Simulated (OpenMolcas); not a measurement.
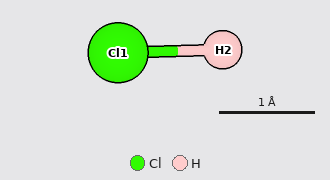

Figure 1. The input geometry (ball-and-stick view, seen at a tilt; atoms are numbered from 1 in the order of the input).

Geometry relaxation of HCl (part 1 of 4)

- system: HCl
- method: B3LYP/6-31G*, RKS (OpenMolcas 26.06)

The geometry comes from this level: PBE0-D4/def2-TZVP.

The input
```
>>> EXPORT MOLCAS_PRINT=2
&gateway
baslib = $CurrDir
coord = input.xyz
basis = 6-31Gs
group = NoSym
>>> EXPORT MOLCAS_MAXITER=50
>>> Do While
&seward
&scf
ksdft = B3LYP
prorbitals = 0
&slapaf
>>> EndDo
>>> COPY $Project.Opt.xyz $CurrDir/final.xyz
>>> COPY $Project.slapaf.h5 $CurrDir/final.slapaf.h5
&mckinley
```

File input.xyz
```
2

Cl     0.546000    -0.178500     0.280800
H     -0.546000     0.178500    -0.280800
```

Command:
```bash
export MOLCAS_MEM=1860
pymolcas mol.inp > mol.log
```

Log
```
--- Start Module: gateway ---

                                              &GATEWAY

                       available to each process: 1.9 GB of memory, 1 thread

 Basis Set     1 Label: CL.6-31GS
 Basis set is read from library:.
 basistype.tbl is not found

 Basis Set     2 Label: H.6-31GS
 Basis set is read from library:.
 basistype.tbl is not found

++    Symmetry information:
      ---------------------

                    Character Table for C1

                             E
                    a        1  x, y, xy, Rz, z, xz, Ry, yz, Rx, I
--

++    Basis set information:
      ----------------------

      Basis set label: CL.6-31GS.........

      Electronic valence basis set:
      ------------------
      Associated Effective Charge  17.000000 au
      Associated Actual Charge     17.000000 au
      Nuclear Model: Point charge

      Shell  nPrim  nBasis  Cartesian Spherical Contaminant
         s      16       4        X
         p      10       3        X
         d       1       1        X

      Basis set label: H.6-31GS.........

      Electronic valence basis set:
      ------------------
      Associated Effective Charge   1.000000 au
      Associated Actual Charge      1.000000 au
      Nuclear Model: Point charge

      Shell  nPrim  nBasis  Cartesian Spherical Contaminant
         s       4       2        X
--

++    Molecular structure info:
      -------------------------

                    ************************************************
                    **** Cartesian Coordinates / bohr, angstrom ****
                    ************************************************

     Center  Label                x              y              z                     x              y              z
        1      CL1              1.031790      -0.337316       0.530635              0.546000      -0.178500       0.280800
        2      H2              -1.031790       0.337316      -0.530635             -0.546000       0.178500      -0.280800
--

            Nuclear Potential Energy              7.03477695 au

--- Stop Module: gateway /rc=_RC_ALL_IS_WELL_ ---

>>> EXPORT MOLCAS_MAXITER = 50

--- Start Module: seward ---

                                              &SEWARD

                       available to each process: 1.9 GB of memory, 1 thread

               SEWARD will generate:
                  Multipole Moment integrals up to order  2
                  Kinetic Energy integrals
                  Nuclear Attraction integrals (point charge)
                  One-Electron Hamiltonian integrals
                  Velocity integrals
                  Orbital angular momentum around (  0.9740  -0.3184   0.5009 )
                  Velocity quadrupole around (  0.9740  -0.3184   0.5009 )
                  Two-Electron Repulsion integrals

                   Integrals are discarded if absolute value <: 1.00E-14
                   Integral cutoff threshold is set to       <: 1.00E-16

            Nuclear Potential Energy              7.03477695 au

      Basis set specifications :
      Symmetry species         a
      Basis functions           21

--- Stop Module: seward /rc=_RC_ALL_IS_WELL_ ---
--- Module seward spent 1 second ---

--- Start Module: scf ---

                                                &SCF

                       available to each process: 1.9 GB of memory, 1 thread

 ###############################################################################
 ###     Minimized-density-differences option turned off!                    ###
 ###############################################################################
++    Input section:
      --------------

      Header of the integral files:

      Cartesian coordinates in angstrom:
      -----------------------------------------------------
      No.  Label        X            Y            Z
      -----------------------------------------------------
       1   CL1        0.54600000  -0.17850000   0.28080000
       2   H2        -0.54600000   0.17850000  -0.28080000
      -----------------------------------------------------
      Nuclear repulsion energy =    7.03477695
--

++    Orbital specifications:
      -----------------------

      Symmetry species               1
                                     a
      Frozen orbitals                0
      Occupied orbitals              9
      Secondary orbitals            12
      Deleted orbitals               0
      Total number of orbitals      21
      Number of basis functions     21
--

      Molecular charge                           0.000

      Numerical integration parameters
      --------------------------------
      Radial quadrature type:                         MHL
      Size of radial grid:                            75
      Lebedev angular grid:                           29
      Angular grid pruned with the crowding factor:  3.00E+00
                                 and fading factor:  6.00E+00
      Screening threshold for integral computation:   1.00E-11
      Radial quadrature accuracy:                     1.00E-25
      Maximum batch size:                             128
      AO values are stored on disk
      The same grid will be used for all iterations.

      DFT functional specifications
      -----------------------------
      Using Libxc version: 6.2.2
      Please cite the following reference:
      S. Lehtola, C. Steigemann, M. J.T. Oliveira, and M. A.L. Marques.,  SoftwareX 7, 1–5 (2018) doi:10.1016/j.softx.2017.11.002

      * B3LYP

++    Optimization specifications:
      ----------------------------

      SCF Algorithm: Conventional
      D(i)-D(i-1) density differences are used
      Number of density matrices in core                 5
      Maximum number of NDDO SCF iterations            400
      Maximum number of HF SCF iterations              400
      Threshold for SCF energy change             1.00E-09
      Threshold for density matrix                1.00E-04
      Threshold for Fock matrix                   1.50E-04
      Threshold for linear dependence             1.00E-09
      Threshold at which DIIS is turned on        1.50E-01
      Maximum depth in the DIIS procedure                5
      Maximum depth in the BFGS Hessian update          30
      Threshold at which QNR/C2DIIS is turned on  7.50E-02
      Threshold for Norm(delta) (QNR/C2DIIS)      1.00E-03
      All orbitals punched on: SCFORB
--

      Input vectors read from INPORB
      Orbital file label: *Guess orbitals

++ Convergence information
                                   B3LYP      iterations: Energy and convergence statistics

Iter     Tot. B3LYP      One-elec.       Two-elec.     Energy      Max Dij or  Max Fij      DNorm      TNorm      AccCon     Time
         Energy          Energy          Energy        Change      Delta Norm                                                in Sec.
   1  -460.728295769  -671.762090433   203.999017716   0.00E+00    2.41E-01*   3.33E-01*    6.18E+00   1.14E+02   None         0.
   2  -460.779997961  -673.822923795   206.008148885  -5.17E-02*   9.47E-02*   5.32E-02*    9.38E-01   1.14E+02   EDIIS        0.
   3  -460.788513914  -672.231951324   204.408660462  -8.52E-03*   4.33E-03*   2.11E-02*    5.15E-01   1.14E+02   c2DIIS       0.
   4  -460.795626212  -672.913646258   205.083243098  -7.11E-03*   1.13E-03*   3.80E-04*    3.63E-02   1.14E+02   QNRc2DIIS    0.
   5  -460.795626583  -672.889158280   205.058754749  -3.71E-07*   5.20E-04    3.33E-04*    7.09E-03   1.14E+02   QNRc2DIIS    0.
   6  -460.795627334  -672.900728242   205.070323960  -7.51E-07*   1.34E-05    1.44E-05     2.68E-03   1.14E+02   QNRc2DIIS    0.
   7  -460.795627335  -672.900600899   205.070196617  -3.27E-10    5.06E-06    3.25E-06     7.62E-05   1.14E+02   QNRc2DIIS    0.

       Convergence after   7 Iterations
--

 *****************************************************************************************************************************
 *                                             SCF/KS-DFT Program, Final results                                             *
 *                                                       Final Results                                                       *
 *****************************************************************************************************************************

::    Total KS-DFT energy                            -460.7956273346
      One-electron energy                            -672.9006008993
      Two-electron energy                             205.0701966166
      Nuclear repulsion energy                          7.0347769481
      Kinetic energy (interpolated)                   459.4187455303
      Virial theorem                                    1.0029970083
      Total spin, S(S+1)                                0.0000000000
      Total spin, S                                     0.0000000000
      Max non-diagonal density matrix element           0.0000038683
      Max non-diagonal Fock matrix element              0.0000011624

      No orbitals printed

++    Molecular charges:
      ------------------

      Mulliken charges per centre
      ---------------------------

                CL1     H2
      Total   17.2262  0.7738

      N-E     -0.2262  0.2262

      Total electronic charge=   18.000000

      Total            charge=   -0.000000
--

++    Molecular properties:
      ---------------------

      Charge (e):
                      =   -0.0000
      Dipole Moment (debye):
      Origin of the operator (angstrom)=    0.5154   -0.1685    0.2651
                   X= -1.2493E+00               Y=  4.0841E-01               Z= -6.4248E-01           Total=  1.4630E+00
      Quadrupole Moment (debye*angstrom):
      Origin of the operator (angstrom)=    0.5154   -0.1685    0.2651
                  XX= -1.1234E+01              XY= -8.6727E-01              XZ=  1.3643E+00              YY= -1.3603E+01
                  YZ= -4.4602E-01              ZZ= -1.3185E+01
      In traceless form (debye*angstrom)
                  XX=  2.1602E+00              XY= -1.3009E+00              XZ=  2.0465E+00              YY= -1.3937E+00
                  YZ= -6.6904E-01              ZZ= -7.6653E-01
--

--- Stop Module: scf /rc=_RC_ALL_IS_WELL_ ---
--- Module scf spent 1 second ---

--- Start Module: slapaf ---

                                              &SLAPAF

                       available to each process: 1.9 GB of memory, 1 thread

--- Stop Module: slapaf /rc=_RC_INVOKED_OTHER_MODULE_ ---

--- Start Module: alaska ---

                                              &ALASKA

                       available to each process: 1.9 GB of memory, 1 thread

                     Threshold for contributions to the gradient: 1.000E-07

                    ********************************************
                    * Symmetry Adapted Cartesian Displacements *
                    ********************************************

           Irreducible representation : a
           Basis function(s) of irrep: x, y, xy, Rz, z, xz, Ry, yz, Rx, I

 Basis Label        Type   Center Phase
   1   CL1          x         1     1
   2   CL1          y         1     1
   3   CL1          z         1     1
   4   H2           x         2     1
   5   H2           y         2     1
   6   H2           z         2     1

                     No automatic utilization of translational and rotational invariance of the energy is employed.

 Rotational correction to the DFT gradient is turned off due to close-to-degeneracy problems!

 DFT contribution computed for a moving grid.

 Conventional ERI gradients!

 **************************************************
 *              Molecular gradients               *
 **************************************************

  Irreducible representation: a
 ------------------------------------------------------------------------------------------
                              X                       Y                       Z
 ------------------------------------------------------------------------------------------
  CL1              -5.77700524206781E-03    1.88863632918612E-03   -2.97103126743670E-03
  H2                5.77700524206648E-03   -1.88863632918634E-03    2.97103126743758E-03
 ------------------------------------------------------------------------------------------

--- Stop Module: alaska /rc=_RC_ALL_IS_WELL_ ---

--- Start Module: slapaf ---

                                              &SLAPAF

                       available to each process: 1.9 GB of memory, 1 thread

++       Slapaf input parameters:
         ------------------------

 Maximum number of iterations:                50
 Convergence test a la Schlegel.
 Convergence criterion on gradient/para.<=: 3.0E-04
 Convergence criterion on step/parameter<=: 3.0E-04
 Convergence criterion on energy change <=: 0.0E+00
 Parameters for step-restricted optimization
 Maximum step length (initial seed):       3.00E-01

 -RFO activated with parameters:
   Maximum number of data points used in RFO:      5
 Line search is performed

 -Optimization for minimum.
  Optimization method: RS-RFO.

 -Initial Hessian guessed by Hessian Model Function (HMF).
  HMF augmented with weak interactions.

 -Hessian update method: Broyden-Fletcher-Goldfarb-Shanno
  Maximum number of points in Hessian update:  5

 -Relaxation will be done on non-redundant internal coordinates, based on
  force constant weighted redundant internal coordinates.

--

 ******************************************
 * Statistics of the internal coordinates *
 ******************************************
 Translations and Rotations:         0
 Bonds                     :         1
 Angles                    :         0
 Torsions                  :         0
 Out-of-plane angles       :         0

**********************************************************************************************************************
*                                    Energy Statistics for Geometry Optimization                                     *
**********************************************************************************************************************
                       Energy     Grad      Grad              Step                 Estimated   Geom       Hessian
Iter      Energy       Change     Norm      Max    Element    Max     Element     Final Energy Update Update   Index
  1   -460.79562733  0.00000000 0.009567  0.006765 nrc001   0.012043  nrc001     -460.79566807 RS-RFO  None      0
```

Timing: the OpenMolcas run behind this (2 atoms in its input) needed 23 s of wall time on one thread of AMD EPYC 7R43 (Zen 3). The host was shared with other jobs.
